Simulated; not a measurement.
# YbAs: parallel and opposed starts

Aim: find out whether YbAs keeps magnetic moments.

Calculated with an electronic-structure code; PBEsol with U = 4.8 eV on Yb f; plane waves, collinear spin, no spin–orbit coupling.

### Step 1. Starting point

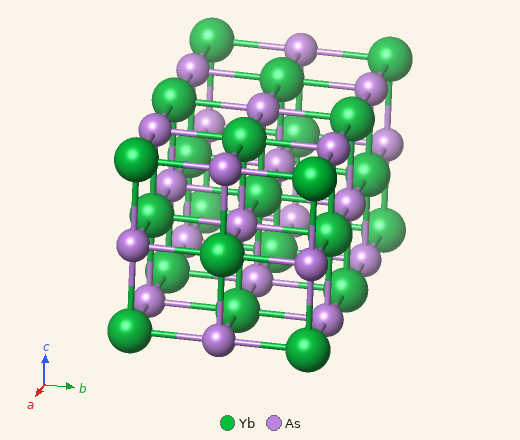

The cell as given, slightly off an axis (ytterbium green, arsenic purple). 2×1×1 cells are drawn. This picture shows the conventional cell, with its axes. Some periodic images of atoms are drawn too.

Open 4f shells have many stationary orbital fillings and no spin–orbit coupling acts here, so energy differences of a few meV can stem from the filling and not from the order.

### Step 2. Probe run

One run in the crystal's own cell, under PBEsol with U = 4.8 eV on Yb f, shows which elements keep a moment. Transition or f elements with 0.3 μB or more enter the spin model; moments induced on other atoms do not.

input.yaml reads:

```yaml
crystal:
  lattice:
    - [0.0, 2.849, 2.849]
    - [2.849, 0.0, 2.849]
    - [2.849, 2.849, 0.0]
  atoms:
    - { symbol: Yb, position: [0.0, 0.0, 0.0], spin: 1.0 }
    - { symbol: As, position: [0.5, 0.5, 0.5] }
magnetization:
  spin_polarized: true
kpoints:
  mp_grid: { grid: [12, 12, 12] }
hamiltonian:
  xc: pbesol
  hubbard: { sites: [{ species: Yb, l: f, u_eff: 4.8 }] }
scf:
  occupations: { method: fermi_dirac, width: 0.1 }
output:
  eigenvalues: true
```

Run with:

```console
$ dft run input.yaml --threads 2 --pin off --max-ram 5120MiB --backend cpu --events-out ev --progress --plain --runs-dir out
```

Numbers of over 12 decimals in the logs are rounded to 6 here.

Log:

```text
Yb: projections on atomic orbitals take those of the free atom [Kr 4d10] 4f14 5s2 5p6 5d0 6s2, of charge +0.00 (hamiltonian.pseudopotentials.projection_atoms); the dataset's partial waves leave at most 1.5e-4 of an orbital's norm unspanned inside its sphere
As: projections on atomic orbitals take those of the free atom [Ar] 3d10 4s2 4p3, of charge +0.00 (hamiltonian.pseudopotentials.projection_atoms); the dataset's partial waves leave at most 1.7e-6 of an orbital's norm unspanned inside its sphere
Engine: dft, aarch64-unknown-linux-gnu
Pseudopotentials: kind: paw
Pseudopotential: Yb, paw, valence charge 24, recommended cutoff 420 eV (normal), Yb.paw
Pseudopotential: As, paw, valence charge 15, recommended cutoff 420 eV (normal), As.paw
Functional definition: PBEsol
  exchange = pbesol_x
  correlation = pbesol_c
Crystal: 2 atoms, lattice volume = 46.250 Å³
Basis set: ecut = 420 eV, 893 PW (Γ)
Bands: 26, of which v1, the nominal top of the filled ones, is band 20 counted from 1 (19 counted from 0)
Symmetry: 48 space group operations
Space group: Fm-3m (ITA 225), of the structure as read, at distance tolerance 3.6e-5 Å
Magnetic group: BNS 225.116 (UNI 1618), of the structure as read, at distance tolerance 3.6e-5 Å
k-points: 72 of 1728
Non-local potential: Yb, projectors of the file, l = 0: 3, l = 1: 2, l = 2: 2, l = 3: 3
Non-local potential: As, projectors of the file, l = 0: 2, l = 1: 2, l = 2: 3, l = 3: 1
PAW form: soft (Blöchl's): semilocal exchange-correlation on the pseudo side does not see the compensation charge
PAW frozen core: Yb, regenerated for the run's functional, and the local potential with it (the file was generated under x = pbe(κ = 0.804, μ = 0.219515), c = pbe(β = 0.066725))
PAW frozen core: As, regenerated for the run's functional, and the local potential with it (the file was generated under x = pbe(κ = 0.804, μ = 0.219515), c = pbe(β = 0.066725))
PAW one-centre angular grid: Yb, 590 points (default); XC on 64 Gauss nodes
PAW one-centre angular grid: As, 590 points (default); XC on 64 Gauss nodes
Initial density: superposition of atomic densities (chi_scale 0.1, normalization cell)
Initial wavefunctions: pseudopotential atomic-orbital guess
Functional: x = pbesol(κ = 0.804, μ = 0.123457), c = pbesol(β = 0.046)
iter 1 solved again at ethr=1.49e-3 eV; its pass at ethr=3.10e-3 eV (dr2=5.80e-1 eV) is discarded
SCF iter   1: F=—  HF=-18490.938071 eV  |F-HF|=—  |Δ(HF+E_count)|=         —  Δρ=4.99e-2 (↑4.99e-2 ↓2.98e-2)  dr2=3.21e0  dr2_m=5.21e-2  M=0.837 μB ∫|m|=0.837 μB  β_m=0.30  ethr=1.49e-3  ⟨swp⟩=1.1  Hψ=20970  notcnv=0
[...]
SCF iter   7: F=—  HF=-18491.116972 eV  |F-HF|=—  |Δ(HF+E_count)|=   1.09e-5  Δρ=4.09e-5 (↑3.89e-5 ↓4.09e-5)  dr2=2.11e-6  dr2_m=6.94e-10  M=-0.000 μB ∫|m|=0.000 μB  β_m=0.69  ethr=1.15e-7  ⟨swp⟩=2.2  Hψ=5633  notcnv=0
SCF iter   8: F=—  HF=-18491.116971 eV  |F-HF|=—  |Δ(HF+E_count)|=   9.73e-7  Δρ=9.28e-6 (↑8.06e-6 ↓9.28e-6)  dr2=1.15e-7  dr2_m=3.23e-10  M=-0.000 μB ∫|m|=0.000 μB  β_m=0.77  ethr=5.42e-9  ⟨swp⟩=2.1  Hψ=6276  notcnv=0
SCF iter   9: F=—  HF=-18491.116971 eV  |F-HF|=—  |Δ(HF+E_count)|=   6.07e-8  Δρ=1.21e-5 (↑1.21e-5 ↓1.14e-5)  dr2=2.56e-7  dr2_m=9.28e-11  M=-0.000 μB ∫|m|=0.000 μB  β_m=0.77  ethr=2.56e-10  ⟨swp⟩=7.3  Hψ=14501  notcnv=0
SCF iter  10: F=-18491.116971 eV  HF=-18491.116971 eV  |F-HF|=8.88e-10  |Δ(HF+E_count)|=   1.85e-8  Δρ=1.15e-6 (↑9.41e-7 ↓1.15e-6)  dr2=1.64e-9  dr2_m=1.50e-11  M=-0.000 μB ∫|m|=0.000 μB  ethr=2.56e-10  ⟨swp⟩=1.1  Hψ=9364  notcnv=0
SCF 1 converged in 10 iterations: F = -18491.116971 eV  dr2 = 1.64e-9
[...]
SCF converged after 28 iterations (18 of them in the search for the orbital order of the open f shells)
Stability not told: one more pass did not bear out a value that the check read (along that value's direction the trial steps together read 4.9e-1, that pass 5.5e-1); the value that it reports is 4.9e-1: no lower mode is shown, and none is ruled out
Magnetization: -0.0000 μB (19.5000 up, 19.5000 down)
Absolute magnetization: 0.0000 μB (∫|ρ↑−ρ↓|, with the PAW one-centre terms)
Spin contamination: 0.0000 ħ² per cell (⟨S²⟩ above its minimum at these occupations)
Per-site moments (μB) at R_I (Å): [(-2.125091647916882e-6, 1.1752125), (-1.5444972788325845e-6, 1.1752125)]
Free energy (F): -18491.116971 eV
Harris-Foulkes:  -18491.116971 eV  (|F-HF|=8.88e-10)
Internal energy: -18491.050347 eV  (E = F + TS)
E sigma→0 (E₀):  -18491.083659 eV
Entropy (-TS):   -0.066624 eV (-33.312 meV/atom)
Fermi energy:    11.908925 eV
--- Per-component energies (eV) ---
  E_band       = -148.766996
  E_kinetic    = 465.433040
  E_local      = -7348.506020  (includes V_loc(G=0)·N_el)
  E_nonlocal   = -118.061373
  E_hartree    = 3411.086226
  E_xc         = -243.958550
  E_vxc        = -286.266051  (∫ρ·V_xc dr)
  E_hubbard    = 0.563594  (on-site DFT+U / exact-exchange correction)
  E_vhub       = -31.895675  (the Hubbard potential's part of the band-sum identity)
  E_paw        = -9027.866855  (= ΣΔE_a)
  E_vpaw       = 348.353782  (= ΣTr[D̂ρ^β])
  E_aug_tail   = 0.000010  (compensation charges beyond the density's cutoff)
  E_ewald      = -5631.836041
  E_core_change = 2.095623  (= ΣΔE_core)
  E_smearing   = -0.066624  (= −TS)
  E_closure    = -0.000000  (closes the sum)
  Σ components = -18491.116971   (vs F -18491.116971, Δ=0.00e0)
--- Band table (eV; the first three rows and the last of 144) ---
  k-point 0 ↑: bands = [... 16 lower, 10.9963, 13.6334, 13.6334, 13.6334, 15.2071, 15.2071, 15.2071, 16.3265, ... 2 higher]
  k-point 1 ↑: bands = [... 16 lower, 10.9965, 12.9313, 13.2826, 13.2826, 15.3766, 15.3918, 15.3918, 16.7565, ... 2 higher]
  k-point 2 ↑: bands = [... 16 lower, 10.9971, 11.9027, 12.6432, 12.6432, 15.4820, 15.7950, 15.7950, 17.7674, ... 2 higher]
  k-point 71 ↓: bands = [... 16 lower, 11.0142, 11.0142, 11.0413, 11.2459, 16.6339, 16.6339, 17.2337, 19.5106, ... 2 higher]
Occupation matrices written to <dir>
```

Wall time 96 s (2 threads of Arm Neoverse V1, shared host); peak memory 0.57 GiB.

The column dr2 measures how far the density is from self-consistency, as an energy; F and HF (Harris–Foulkes) agree once it is small.

No atom keeps a moment above 0.05 μB.

The run ends non-magnetic; no element reaches 0.3 μB.

### Step 3. Parallel start

The parallel start is run again with a narrower occupation width, which is kinder to small moments.

input.yaml: that of step 2 with these lines changed.

```diff
@@ -16,3 +16,3 @@
 scf:
-  occupations: { method: fermi_dirac, width: 0.1 }
+  occupations: { method: fermi_dirac, width: 0.08 }
 output:
```

Log:

```text
[...]
Crystal: 2 atoms, lattice volume = 46.250 Å³
Basis set: ecut = 420 eV, 893 PW (Γ)
Bands: 26, of which v1, the nominal top of the filled ones, is band 20 counted from 1 (19 counted from 0)
[... 1 set-up line left out ...]
[...]
k-points: 72 of 1728
[...]
SCF iter   8: F=-18491.104995 eV  HF=-18491.104995 eV  |F-HF|=1.75e-10  |Δ(HF+E_count)|=   4.37e-7  Δρ=4.98e-6 (↑4.90e-6 ↓4.98e-6)  dr2=5.49e-8  dr2_m=4.03e-12  M=-0.000 μB ∫|m|=0.000 μB  ethr=2.56e-10  ⟨swp⟩=6.4  Hψ=17826  notcnv=0
SCF 1 converged in 8 iterations: F = -18491.104995 eV  dr2 = 5.49e-8
[...]
SCF converged after 26 iterations (18 of them in the search for the orbital order of the open f shells)
[...]
Magnetization: -0.0000 μB (19.5000 up, 19.5000 down)
Absolute magnetization: 0.0000 μB (∫|ρ↑−ρ↓|, with the PAW one-centre terms)
[...]
Per-site moments (μB) at R_I (Å): [(-6.133586326379864e-7, 1.1752125), (-1.0321131131732958e-6, 1.1752125)]
Free energy (F): -18491.104995 eV
[...]
Internal energy: -18491.062347 eV  (E = F + TS)
E sigma→0 (E₀):  -18491.083671 eV
Entropy (-TS):   -0.042649 eV (-21.324 meV/atom)
Fermi energy:    11.902300 eV
[...]
--- Band table (eV; the first three rows and the last of 144) ---
  k-point 0 ↑: bands = [... 16 lower, 11.0030, 13.6336, 13.6336, 13.6336, 15.2082, 15.2082, 15.2082, 16.3278, ... 2 higher]
  k-point 1 ↑: bands = [... 16 lower, 11.0032, 12.9322, 13.2831, 13.2831, 15.3775, 15.3929, 15.3929, 16.7577, ... 2 higher]
  k-point 2 ↑: bands = [... 16 lower, 11.0038, 11.9058, 12.6441, 12.6441, 15.4827, 15.7962, 15.7962, 17.7684, ... 2 higher]
  k-point 71 ↓: bands = [... 16 lower, 11.0220, 11.0220, 11.0495, 11.2511, 16.6347, 16.6347, 17.2348, 19.5131, ... 2 higher]
Occupation matrices written to <dir>
```

Run time: 91 s. Hardware: 2 threads; peak memory 0.58 GiB; 2.9 min of CPU time.

No atom keeps a moment above 0.05 μB.

The run ends non-magnetic.

### Step 4. Compensated q=(0,0,1/2) +− start

Some crystals lose a parallel moment but keep an opposed one, so this pattern is tried.

input.yaml, the sections that differ from step 3:

```yaml
crystal:
  lattice:
    - [0.0, 2.849, 2.849]
    - [2.849, 0.0, 2.849]
    - [5.698, 5.698, 0.0]
  atoms:
    - { symbol: Yb, position: [0.0, 0.0, 0.0], spin: 1.0 }
    - { symbol: Yb, position: [0.0, 0.0, 0.5], spin: -1.0 }
    - { symbol: As, position: [0.5, 0.5, 0.25] }
    - { symbol: As, position: [0.5, 0.5, 0.75] }
kpoints:
  mp_grid: { grid: [12, 12, 6] }
output:
  eigenvalues: true
  write_density: true
  write_potential: true
  elf: true
  volumetric_format: npy
# magnetization, hamiltonian, scf: as in step 3
```

Log:

```text
Yb: projections on atomic orbitals take those of the free atom [Kr 4d10] 4f14 5s2 5p6 5d0 6s2, of charge +0.00 (hamiltonian.pseudopotentials.projection_atoms); the dataset's partial waves leave at most 1.5e-4 of an orbital's norm unspanned inside its sphere
As: projections on atomic orbitals take those of the free atom [Ar] 3d10 4s2 4p3, of charge +0.00 (hamiltonian.pseudopotentials.projection_atoms); the dataset's partial waves leave at most 1.7e-6 of an orbital's norm unspanned inside its sphere
[... 2 set-up lines left out ...]
[...]
SCF iter   9: F=—  HF=-36981.675358 eV  |F-HF|=—  |Δ(HF+E_count)|=   3.50e-2  Δρ=7.24e-4 (↑6.48e-4 ↓7.24e-4)  dr2=7.68e-4  dr2_m=1.88e-4  M=0.000 μB ∫|m|=1.656 μB  β_m=0.74  ethr=1.77e-5  ⟨swp⟩=2.8  Hψ=21321  notcnv=0  defer=1
SCF iter  10: F=—  HF=-36981.719882 eV  |F-HF|=—  |Δ(HF+E_count)|=   4.45e-2  Δρ=2.61e-3 (↑2.61e-3 ↓2.59e-3)  dr2=1.14e-2  dr2_m=3.05e-3  M=0.000 μB ∫|m|=1.614 μB  β_m=0.74  ethr=9.85e-7  ⟨swp⟩=3.0  Hψ=21797  notcnv=0
SCF iter  11: F=—  HF=-36981.704809 eV  |F-HF|=—  |Δ(HF+E_count)|=   1.51e-2  Δρ=5.64e-4 (↑5.64e-4 ↓5.35e-4)  dr2=4.63e-4  dr2_m=1.60e-4  M=0.000 μB ∫|m|=1.628 μB  β_m=0.74  ethr=9.85e-7  ⟨swp⟩=3.0  Hψ=18883  notcnv=0
```

It took 8.6 min on 2 threads; peak memory 0.99 GiB.

The run was stopped unfinished when the time set aside for it ran out, so what it printed is not taken as a result.

### Step 5. Compensated q=(0,1/2,1/2) +− start

Some crystals lose a parallel moment but keep an opposed one, so this pattern is tried.

input.yaml, the sections that differ from step 4:

```yaml
crystal:
  lattice:
    - [0.0, 2.849, 2.849]
    - [5.698, 0.0, 5.698]
    - [5.698, 2.849, 2.849]
  atoms:
    - { symbol: Yb, position: [0.0, 0.0, 0.0], spin: 1.0 }
    - { symbol: Yb, position: [0.0, 0.5, 0.0], spin: -1.0 }
    - { symbol: As, position: [0.5, 0.0, 0.5] }
    - { symbol: As, position: [0.5, 0.5, 0.5] }
kpoints:
  mp_grid: { grid: [12, 12, 12] }
output:
  eigenvalues: true
# magnetization, hamiltonian, scf: as in step 4
```

Log:

```text
Yb: projections on atomic orbitals take those of the free atom [Kr 4d10] 4f14 5s2 5p6 5d0 6s2, of charge +0.00 (hamiltonian.pseudopotentials.projection_atoms); the dataset's partial waves leave at most 1.5e-4 of an orbital's norm unspanned inside its sphere
As: projections on atomic orbitals take those of the free atom [Ar] 3d10 4s2 4p3, of charge +0.00 (hamiltonian.pseudopotentials.projection_atoms); the dataset's partial waves leave at most 1.7e-6 of an orbital's norm unspanned inside its sphere
[... 2 set-up lines left out ...]
[...]
SCF iter   8: F=—  HF=-36981.626474 eV  |F-HF|=—  |Δ(HF+E_count)|=   1.14e-1  Δρ=1.25e-3 (↑1.25e-3 ↓1.03e-3)  dr2=1.39e-3  dr2_m=4.96e-4  M=0.006 μB ∫|m|=1.698 μB  β_m=0.94  ethr=2.62e-5  ⟨swp⟩=2.7  Hψ=44197  notcnv=0  defer=1
SCF iter   9: F=—  HF=-36981.696572 eV  |F-HF|=—  |Δ(HF+E_count)|=   7.01e-2  Δρ=1.26e-3 (↑8.59e-4 ↓1.26e-3)  dr2=2.36e-3  dr2_m=4.92e-4  M=0.004 μB ∫|m|=1.634 μB  β_m=0.94  ethr=1.78e-6  ⟨swp⟩=3.0  Hψ=41840  notcnv=0
SCF iter  10: F=—  HF=-36981.702672 eV  |F-HF|=—  |Δ(HF+E_count)|=   6.10e-3  Δρ=8.62e-4 (↑3.86e-4 ↓8.62e-4)  dr2=9.06e-4  dr2_m=1.71e-4  M=0.002 μB ∫|m|=1.629 μB  β_m=0.97  ethr=1.78e-6  ⟨swp⟩=2.0  Hψ=34794  notcnv=0
```

The job ended after 7.5 min (2 threads; peak memory 1.6 GiB).

The run was stopped unfinished when the time set aside for it ran out, so what it printed is not taken as a result.

### Step 6. What came out

```json
{
 "start “parallel +”": "non-magnetic"
}
```

YbAs keeps no moment at this level from any start that finished. Open 4f shells have many stationary orbital fillings and no spin–orbit coupling acts here, so energy differences of a few meV can stem from the filling and not from the order.

[Logs and program files are shortened in this print: banners, set-up blocks, solver, clock and traceback lines can be left out without a mark of their own.]

[Logs are printed without paths, hosts, clocks, repeated set-up lines and the standing remarks that a program may print on its own settings, such as how far it seeks lower states.]

[Hosts, paths, dates, database ids (printed as entryN), source tags and the programs' standing remarks are cut or masked in the printed files.]

[Where a cell is said to come from a database of computed structures, the database is the Materials Project.]
